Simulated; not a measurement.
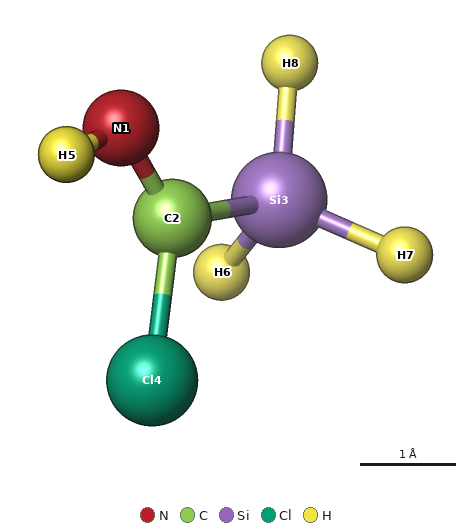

Figure 1. The starting structure (ball-and-stick view, seen at a tilt; atoms are numbered from 1 in the order of the input). Bond lengths as drawn: C–Cl 1.79 Å, C–N 1.25 Å, C–Si 1.89 Å, H–N 1.02 Å and H–Si 1.48 Å.

# Molecular dynamics, with input and output: CH4ClNSi (part 1 of 2)

The run: molecular dynamics of CH4ClNSi. Method and program: RKS revPBE-d3bjatm/6-31G*.

The geometry comes from this level: PBE0-D4/def2-TZVP. Figures and captions count atoms from 1; the log counts them from 0 in places.

## Input file
```yaml
crystal:
  periodic: [false, false, false]
  atoms:
    - {symbol: N, position_ang: [-0.133963, 1.454717, -0.961907]}
    - {symbol: C, position_ang: [-0.418521, 0.335375, -0.490032]}
    - {symbol: Si, position_ang: [0.653358, -0.598331, 0.760326]}
    - {symbol: Cl, position_ang: [-1.899099, -0.560559, -0.931261]}
    - {symbol: H, position_ang: [-0.820556, 1.817518, -1.623873]}
    - {symbol: H, position_ang: [1.022560, -1.900497, 0.155691]}
    - {symbol: H, position_ang: [-0.163537, -0.822565, 1.976881]}
    - {symbol: H, position_ang: [1.851856, 0.217343, 1.058375]}
basis:
  gaussian: {orbitals: "6-31G*"}
hamiltonian: {xc: {name: revPBE}, dispersion: d3bjatm}
md: {timestep: 0.5 fs, n_steps: 30, ensemble: nvt_nose_hoover, temperature: 1000, initial_velocities: maxwell_boltzmann, seed: 312}
```

Machine: 2 threads of Intel Xeon @ 2.50GHz, 180 GiB of memory available, shared host.

Launch command:
```bash
dft run in.yaml --threads 2 --pin off --events-out ev --progress --plain --max-ram 4352MiB
```

## Log
```
Functional definition: revPBE
  name "revPBE"
  cite "Zhang & Yang, Phys. Rev. Lett. 80, 890 (1998) doi:10.1103/PhysRevLett.80.890"
  cite "Perdew, Burke & Ernzerhof, Phys. Rev. Lett. 77, 3865 (1996) doi:10.1103/PhysRevLett.77.3865"
  parameter kappa = 1.245
  parameter beta = 0.06672455060314922
  exchange = pbe_x(kappa = kappa, mu = beta*pi^2/3)
  correlation = pbe_c(beta = beta)
952 factors; their error is unknown
mean field evaluation 1: about -22980.1039 eV, gradient 5.2e1 eV
mean field evaluation 2: about -22939.1143 eV, gradient 1.3e2 eV
mean field evaluation 4: about -22985.6339 eV, gradient 1.6e1 eV
mean field evaluation 8: about -22986.2004 eV, gradient 2.0e-1 eV
mean field evaluation 16: about -22986.1331 eV, gradient 1.4e-4 eV
mean field -22986.13313655 eV, -844.7248122074 hartree, gradient 1.7e-5 eV, S^2 0.000000; 0 other end points of the search recorded, 0 dependent functions left out
the calculation of the forces begins
reference -22986.13317530 eV, -844.7248136315 hartree; 24, 24 occupied and 52, 52 virtual orbitals, 952 factors
md step     0: t =     0.00 fs  T =  1000.0 K  F+E_penalty+E_count = -22986.59270938 eV  E_kin = 0.775560 eV  conserved = -22985.81714938 eV  (26 SCF iters)
these checks for a lower state are left out or cut short: starts, cluster_reference, orbital_swaps, neighbouring_geometries, increment
952 factors; their error is unknown
mean field -22986.12112899 eV, -844.7243709378 hartree, gradient 9.2e-6 eV, S^2 0.000000; 0 other end points of the search recorded, 0 dependent functions left out
the calculation of the forces begins
reference -22986.12116764 eV, -844.7243723583 hartree; 24, 24 occupied and 52, 52 virtual orbitals, 952 factors
md step     1: t =     0.50 fs  T =   984.5 K  F+E_penalty+E_count = -22986.58056540 eV  E_kin = 0.763573 eV  conserved = -22985.81699199 eV  (30 SCF iters, 3 dispersion substeps)
[... from here on the SCF iterations and repeated set-up lines of each step are left out, up to the last step ...]
md step     2: t =     1.00 fs  T =   924.0 K  F+E_penalty+E_count = -22986.53298274 eV  E_kin = 0.716653 eV  conserved = -22985.81633097 eV  (31 SCF iters, 3 dispersion substeps)
md step     3: t =     1.50 fs  T =   831.0 K  F+E_penalty+E_count = -22986.45989454 eV  E_kin = 0.644468 eV  conserved = -22985.81543069 eV  (31 SCF iters, 3 dispersion substeps)
md step     4: t =     2.00 fs  T =   722.9 K  F+E_penalty+E_count = -22986.37518974 eV  E_kin = 0.560679 eV  conserved = -22985.81452312 eV  (32 SCF iters, 3 dispersion substeps)
md step     5: t =     2.50 fs  T =   618.0 K  F+E_penalty+E_count = -22986.29306970 eV  E_kin = 0.479328 eV  conserved = -22985.81376844 eV  (32 SCF iters, 3 dispersion substeps)
md step     6: t =     3.00 fs  T =   531.5 K  F+E_penalty+E_count = -22986.22544729 eV  E_kin = 0.412233 eV  conserved = -22985.81326129 eV  (32 SCF iters, 3 dispersion substeps)
md step     7: t =     3.50 fs  T =   473.7 K  F+E_penalty+E_count = -22986.18035835 eV  E_kin = 0.367384 eV  conserved = -22985.81304880 eV  (32 SCF iters, 3 dispersion substeps)
md step     8: t =     4.00 fs  T =   448.9 K  F+E_penalty+E_count = -22986.16116145 eV  E_kin = 0.348130 eV  conserved = -22985.81314027 eV  (32 SCF iters, 3 dispersion substeps)
md step     9: t =     4.50 fs  T =   455.2 K  F+E_penalty+E_count = -22986.16638188 eV  E_kin = 0.353024 eV  conserved = -22985.81350983 eV  (32 SCF iters, 3 dispersion substeps)
md step    10: t =     5.00 fs  T =   485.2 K  F+E_penalty+E_count = -22986.19016633 eV  E_kin = 0.376283 eV  conserved = -22985.81408978 eV  (32 SCF iters, 3 dispersion substeps)
md step    11: t =     5.50 fs  T =   527.3 K  F+E_penalty+E_count = -22986.22342756 eV  E_kin = 0.408942 eV  conserved = -22985.81476128 eV  (32 SCF iters, 3 dispersion substeps)
md step    12: t =     6.00 fs  T =   568.4 K  F+E_penalty+E_count = -22986.25580996 eV  E_kin = 0.440823 eV  conserved = -22985.81534822 eV  (32 SCF iters, 3 dispersion substeps)
md step    13: t =     6.50 fs  T =   597.4 K  F+E_penalty+E_count = -22986.27850312 eV  E_kin = 0.463322 eV  conserved = -22985.81564242 eV  (31 SCF iters, 3 dispersion substeps)
md step    14: t =     7.00 fs  T =   609.2 K  F+E_penalty+E_count = -22986.28740795 eV  E_kin = 0.472486 eV  conserved = -22985.81549646 eV  (32 SCF iters, 3 dispersion substeps)
md step    15: t =     7.50 fs  T =   607.2 K  F+E_penalty+E_count = -22986.28517350 eV  E_kin = 0.470896 eV  conserved = -22985.81497478 eV  (32 SCF iters, 3 dispersion substeps)
md step    16: t =     8.00 fs  T =   601.3 K  F+E_penalty+E_count = -22986.27995033 eV  E_kin = 0.466356 eV  conserved = -22985.81442380 eV  (28 SCF iters, 3 dispersion substeps)
md step    17: t =     8.50 fs  T =   601.8 K  F+E_penalty+E_count = -22986.28006853 eV  E_kin = 0.466755 eV  conserved = -22985.81428393 eV  (32 SCF iters, 3 dispersion substeps)
md step    18: t =     9.00 fs  T =   611.2 K  F+E_penalty+E_count = -22986.28757748 eV  E_kin = 0.473988 eV  conserved = -22985.81471024 eV  (32 SCF iters, 3 dispersion substeps)
md step    19: t =     9.50 fs  T =   621.4 K  F+E_penalty+E_count = -22986.29603486 eV  E_kin = 0.481913 eV  conserved = -22985.81540575 eV  (32 SCF iters, 3 dispersion substeps)
md step    20: t =    10.00 fs  T =   619.4 K  F+E_penalty+E_count = -22986.29483062 eV  E_kin = 0.480403 eV  conserved = -22985.81588483 eV  (32 SCF iters, 3 dispersion substeps)
md step    21: t =    10.50 fs  T =   595.9 K  F+E_penalty+E_count = -22986.27636705 eV  E_kin = 0.462148 eV  conserved = -22985.81585531 eV  (32 SCF iters, 3 dispersion substeps)
md step    22: t =    11.00 fs  T =   550.6 K  F+E_penalty+E_count = -22986.24059689 eV  E_kin = 0.427059 eV  conserved = -22985.81535157 eV  (32 SCF iters, 3 dispersion substeps)
md step    23: t =    11.50 fs  T =   492.7 K  F+E_penalty+E_count = -22986.19477108 eV  E_kin = 0.382142 eV  conserved = -22985.81461401 eV  (33 SCF iters, 3 dispersion substeps)
md step    24: t =    12.00 fs  T =   436.0 K  F+E_penalty+E_count = -22986.14994887 eV  E_kin = 0.338181 eV  conserved = -22985.81391429 eV  (33 SCF iters, 3 dispersion substeps)
md step    25: t =    12.50 fs  T =   394.2 K  F+E_penalty+E_count = -22986.11686390 eV  E_kin = 0.305723 eV  conserved = -22985.81344052 eV  (32 SCF iters, 3 dispersion substeps)
md step    26: t =    13.00 fs  T =   376.7 K  F+E_penalty+E_count = -22986.10293348 eV  E_kin = 0.292120 eV  conserved = -22985.81326464 eV  (33 SCF iters, 3 dispersion substeps)
md step    27: t =    13.50 fs  T =   387.2 K  F+E_penalty+E_count = -22986.11101462 eV  E_kin = 0.300265 eV  conserved = -22985.81335992 eV  (32 SCF iters, 3 dispersion substeps)
md step    28: t =    14.00 fs  T =   424.0 K  F+E_penalty+E_count = -22986.13966774 eV  E_kin = 0.328806 eV  conserved = -22985.81365163 eV  (32 SCF iters, 3 dispersion substeps)
md step    29: t =    14.50 fs  T =   481.2 K  F+E_penalty+E_count = -22986.18422777 eV  E_kin = 0.373165 eV  conserved = -22985.81406268 eV  (32 SCF iters, 3 dispersion substeps)
these checks for a lower state are left out or cut short: starts, cluster_reference, orbital_swaps, neighbouring_geometries, increment
952 factors; their error is unknown
mean field -22985.78780776 eV, -844.7121216086 hartree, gradient 1.2e-5 eV, S^2 0.000000; 0 other end points of the search recorded, 0 dependent functions left out
the calculation of the forces begins
reference -22985.78784739 eV, -844.7121230652 hartree; 24, 24 occupied and 52, 52 virtual orbitals, 952 factors
952 factors; their error is unknown
mean field evaluation 256: about -22985.8546 eV, gradient 1.2e0 eV
mean field -22985.78780776 eV, -844.7121216086 hartree, gradient 2.6e-5 eV, S^2 0.000000; 1 other end points of the search recorded, 0 dependent functions left out
the calculation of the forces begins
reference -22985.78784739 eV, -844.7121230652 hartree; 24, 24 occupied and 52, 52 virtual orbitals, 952 factors
md step    30: t =    15.00 fs  T =   550.2 K  F+E_penalty+E_count = -22986.23799044 eV  E_kin = 0.426703 eV  conserved = -22985.81453728 eV  (29 SCF iters, 3 dispersion substeps)
```

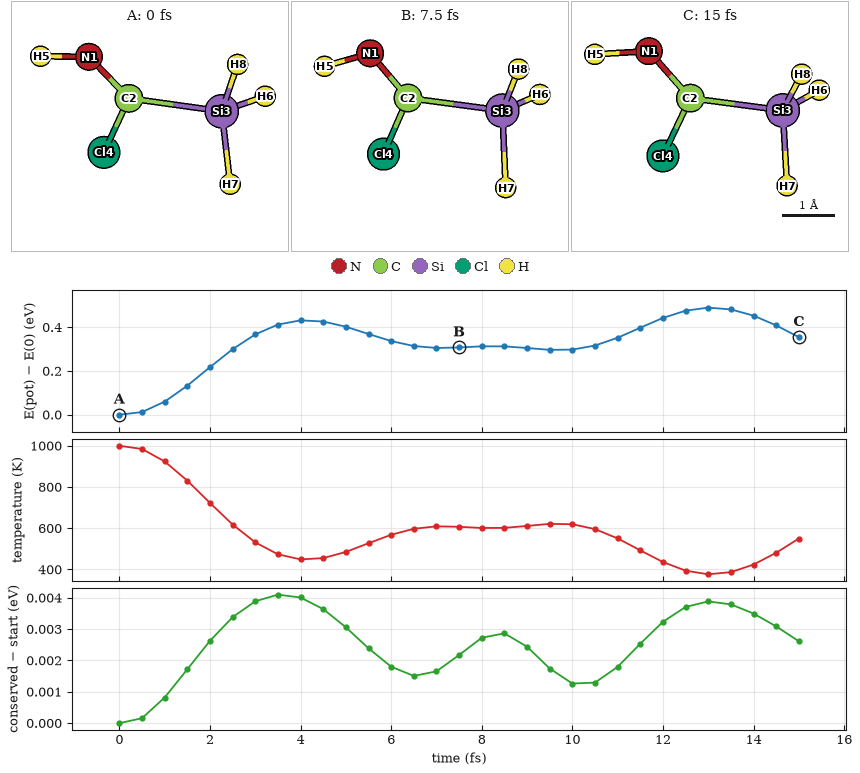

Figure 2. Frames of the molecular dynamics (ball-and-stick, seen at a tilt) above the curves, on which the letters mark them. The trajectory kept here has 31 frames over 15 fs. The temperature starts at 1000 K, ranges from 377 to 1000 K and averages 522 K over the second half. The potential energy ends 0.355 eV above its first value. The conserved quantity stays within 0.0041 eV. After an unweighted best fit of the last frame on the first, the root-mean-square displacement is 0.12 Å.

```
Total energy: -22986.23803007 eV, -844.7286669734 hartree
Atom 0 at    -0.036541     1.526394    -0.989914 Å, force    -2.467312    -2.427287     1.064849 eV/Å
Atom 1 at    -0.381033     0.352158    -0.448818 Å, force     0.113469     3.663572    -2.665614 eV/Å
Atom 2 at     0.690412    -0.587792     0.776642 Å, force    -0.667542    -0.270719    -0.075509 eV/Å
Atom 3 at    -1.975495    -0.607504    -0.946847 Å, force     0.921298     0.646359     0.426714 eV/Å
Atom 4 at    -0.815497     2.009598    -1.593113 Å, force     1.370849    -1.250396     0.879219 eV/Å
Atom 5 at     1.039555    -1.796833     0.017206 Å, force     0.428521    -0.449503    -0.074405 eV/Å
Atom 6 at    -0.286139    -0.946667     1.824167 Å, force    -0.065307    -0.138005     0.432966 eV/Å
Atom 7 at     1.806269     0.207071     1.310451 Å, force     0.366025     0.225978     0.011779 eV/Å
Dipole moment:     0.177174     0.047548     0.131140 e Å
```

## Trajectory as extended XYZ (Å, eV, eV/Å), 25 of the 31 frames kept, from step=0 to step=30
```
8
Properties=species:S:1:pos:R:3:forces:R:3 step=0 time_fs=0.0 energy=-22986.59271 temperature=1000.0
N    -0.1340    1.4547   -0.9619    0.8412   1.3372  -0.2363
C    -0.4185    0.3354   -0.4900    0.0548  -0.8408   0.5298
Si    0.6534   -0.5983    0.7603    0.0693  -0.0001   0.0454
Cl   -1.8991   -0.5606   -0.9313   -0.7964  -0.5503  -0.1967
H    -0.8206    1.8175   -1.6239   -0.3421   0.2194  -0.3526
H     1.0226   -1.9005    0.1557    0.0769  -0.2385  -0.0888
H    -0.1635   -0.8226    1.9769   -0.1290  -0.0520   0.2266
H     1.8519    0.2173    1.0584    0.2253   0.1252   0.0727
8
Properties=species:S:1:pos:R:3:forces:R:3 step=1 time_fs=0.5 energy=-22986.58057 temperature=984.5
N    -0.1284    1.4512   -0.9598    0.3038   2.3529  -1.0782
C    -0.4183    0.3432   -0.4924   -0.0083  -1.7620   0.9813
Si    0.6553   -0.5972    0.7612   -0.0343  -0.3128  -0.1059
Cl   -1.9015   -0.5622   -0.9318   -0.7350  -0.4717  -0.1719
H    -0.8485    1.8132   -1.6178    0.2603   0.0345   0.0759
H     1.0180   -1.9150    0.1361    0.0211   0.0891   0.0840
H    -0.1773   -0.8265    1.9735   -0.0510  -0.0402   0.1438
H     1.8484    0.2217    1.0689    0.2433   0.1104   0.0710
8
Properties=species:S:1:pos:R:3:forces:R:3 step=2 time_fs=1.0 energy=-22986.53298 temperature=924.0
N    -0.1228    1.4481   -0.9579   -0.1686   3.3011  -1.8170
C    -0.4181    0.3506   -0.4945   -0.0829  -2.6546   1.4137
Si    0.6572   -0.5960    0.7621   -0.1387  -0.5906  -0.2342
Cl   -1.9039   -0.5639   -0.9324   -0.6742  -0.3956  -0.1474
H    -0.8758    1.8090   -1.6116    0.8060  -0.1071   0.4150
H     1.0135   -1.9293    0.1167   -0.0231   0.3844   0.2460
H    -0.1911   -0.8305    1.9704    0.0320  -0.0265   0.0575
H     1.8455    0.2264    1.0796    0.2496   0.0889   0.0664
8
Properties=species:S:1:pos:R:3:forces:R:3 step=4 time_fs=2.0 energy=-22986.37519 temperature=722.9
N    -0.1117    1.4437   -0.9552   -0.8504   4.8007  -2.8734
C    -0.4177    0.3637   -0.4978   -0.2210  -4.1837   2.1507
Si    0.6610   -0.5939    0.7638   -0.3383  -1.0149  -0.4192
Cl   -1.9089   -0.5673   -0.9336   -0.5552  -0.2518  -0.1000
H    -0.9236    1.7995   -1.5957    1.6120  -0.2320   0.7820
H     1.0043   -1.9546    0.0800   -0.0741   0.8512   0.5200
H    -0.2183   -0.8388    1.9644    0.1994   0.0031  -0.1072
H     1.8416    0.2363    1.1014    0.2276   0.0274   0.0470
8
Properties=species:S:1:pos:R:3:forces:R:3 step=5 time_fs=2.5 energy=-22986.29307 temperature=618.0
N    -0.1063    1.4426   -0.9545   -1.0749   5.2798  -3.1751
C    -0.4176    0.3690   -0.4989   -0.2582  -4.7394   2.4223
Si    0.6628   -0.5929    0.7646   -0.4274  -1.1592  -0.4789
Cl   -1.9115   -0.5691   -0.9342   -0.4972  -0.1842  -0.0775
H    -0.9421    1.7940   -1.5851    1.8610  -0.2225   0.8270
H     0.9994   -1.9644    0.0634   -0.0822   1.0194   0.6279
H    -0.2314   -0.8429    1.9611    0.2777   0.0173  -0.1779
H     1.8404    0.2414    1.1125    0.2011  -0.0113   0.0322
8
Properties=species:S:1:pos:R:3:forces:R:3 step=6 time_fs=3.0 energy=-22986.22545 temperature=531.5
N    -0.1012    1.4425   -0.9544   -1.2429   5.5442  -3.3252
C    -0.4175    0.3734   -0.4994   -0.2577  -5.1130   2.6113
Si    0.6647   -0.5921    0.7654   -0.5063  -1.2611  -0.5202
Cl   -1.9141   -0.5708   -0.9348   -0.4401  -0.1189  -0.0559
H    -0.9562    1.7880   -1.5725    2.0118  -0.1734   0.7967
H     0.9943   -1.9718    0.0483   -0.0802   1.1457   0.7161
H    -0.2437   -0.8470    1.9574    0.3491   0.0301  -0.2371
H     1.8398    0.2464    1.1237    0.1663  -0.0536   0.0143
```

The run behind this (8 atoms in its input) needed 81 s of wall time on 2 threads of Intel Xeon at 2.5 GHz. The machine was shared, so the time is rough. The program was a development build.
